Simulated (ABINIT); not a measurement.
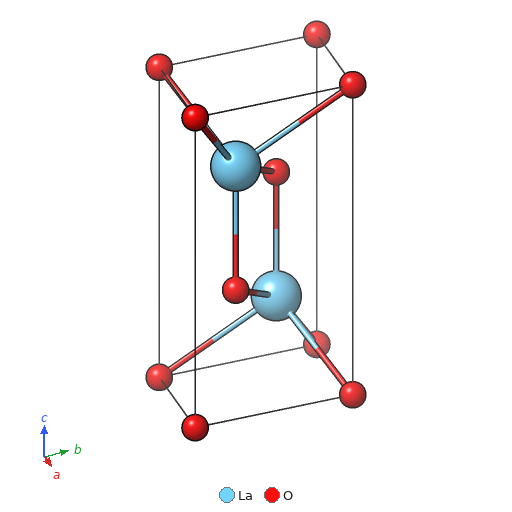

System: La₂O₃, space group P-3m1 (No. 164). The picture shows the conventional cell.

The given structure:
```cif
data_structure
_symmetry_space_group_name_H-M 'P 1'
_symmetry_Int_Tables_number 1
_cell_length_a 3.9308
_cell_length_b 3.9308
_cell_length_c 6.1120
_cell_angle_alpha 90.000
_cell_angle_beta 90.000
_cell_angle_gamma 120.000
_cell_volume 81.78
loop_
_atom_site_label
_atom_site_type_symbol
_atom_site_fract_x
_atom_site_fract_y
_atom_site_fract_z
_atom_site_occupancy
La1 La 0.33333 0.66667 0.24624 1
La2 La 0.66667 0.33333 0.75376 1
O1 O 0.00000 0.00000 0.00000 1
O2 O 0.33333 0.66667 0.64589 1
O3 O 0.66667 0.33333 0.35411 1
```

Method: plane-wave DFT, no spin polarisation; energies at scaled volumes of the given cell, shape and fractions fixed, counted from the fit's minimum, third-order Birch-Murnaghan fit (ABINIT 10.8.3). Level: PBE.

k mesh 8×8×5; occupations Fermi–Dirac; smearing width 0.05 eV; potentials JTH PAW PBE v2.0; wave cutoff 625.9 eV; program settings ecut fine grid 1224.51 eV.

What does the calculation give for the energy and pressure against volume? The volume takes the values 15.38, 15.70, 16.03, 16.36, 16.68, 17.01, 17.34 Å³/atom.

A third-order Birch–Murnaghan fit gives V0 = 16.70 Å³/atom, B0 = 130 GPa and B′ = 4.5. The energy is 49.86 meV/atom at volume 15.38 Å³/atom and 9.05 meV/atom at 17.34 Å³/atom; the lowest computed point is at volume 16.68 Å³/atom (0.01 meV/atom), in a single well. The pressure falls from 12.74 GPa at volume 15.38 Å³/atom to −4.56 GPa at 17.34 Å³/atom, and changes sign near 16.69 Å³/atom.

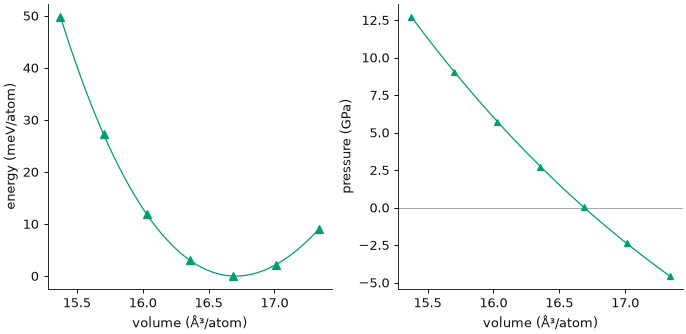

Caveats: pressures at fixed basis lie under the slope of the energies; shape and atomic fractions are frozen while scaling, which makes layered, chain and framework solids too stiff.

Run time: the PBE equation of state behind this (5 atoms in its input) took 19 min (wall time) on one thread of Arm Neoverse V2. Launch command: `abinit run.abi > log 2>&1`. The host was shared with other jobs, which can slow a run.
